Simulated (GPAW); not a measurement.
# A spectrum of MgS on a coarse and a fine mesh

Niningerite (MgS), cubic, space group Fm3̄m (No. 225), with a = 5.203 Å. Two runs with LDA in GPAW differ in the mesh of k-points alone. The plot shows ε₂, with Lorentzian lines of 0.20 eV full width.

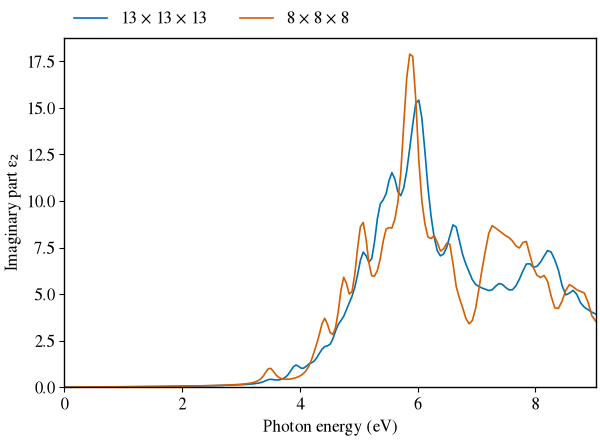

The two curves differ by up to 28 % of the tallest peak. The coarse mesh has a peak at 7.3 eV where the fine one gives less than two thirds of the height. With few points each transition shows as a line of its own, so such peaks belong largely to the sampling, not to the crystal. The finer curve still shows ripples too, so it isn't settled either. The dielectric constant ε∞ is less sensitive: 5.26 on the coarse mesh and 5.22 on the fine one.

Values given without a source come from calculations.

Measured cost of this study's runs, whether or not they are used above (GPAW, LDA, MgS, 2 atoms, cutoff 400 eV), all on 1 thread of Arm Neoverse V1, shared host:

| run | k-mesh | local-field cutoff | wall time |
| --- | --- | --- | --- |
| SCF | 7×7×7 | – | 4.8 s |
| states at fixed density | 13×13×13 | – | 39 s |
| dielectric function | 13×13×13 | 80 eV | 8.8 s |
| states at fixed density | 8×8×8 | – | 15 s |
| dielectric function | 8×8×8 | 80 eV | 4.9 s |

Each time is that of one step. Some steps read the files of earlier runs, which need not all be listed here.
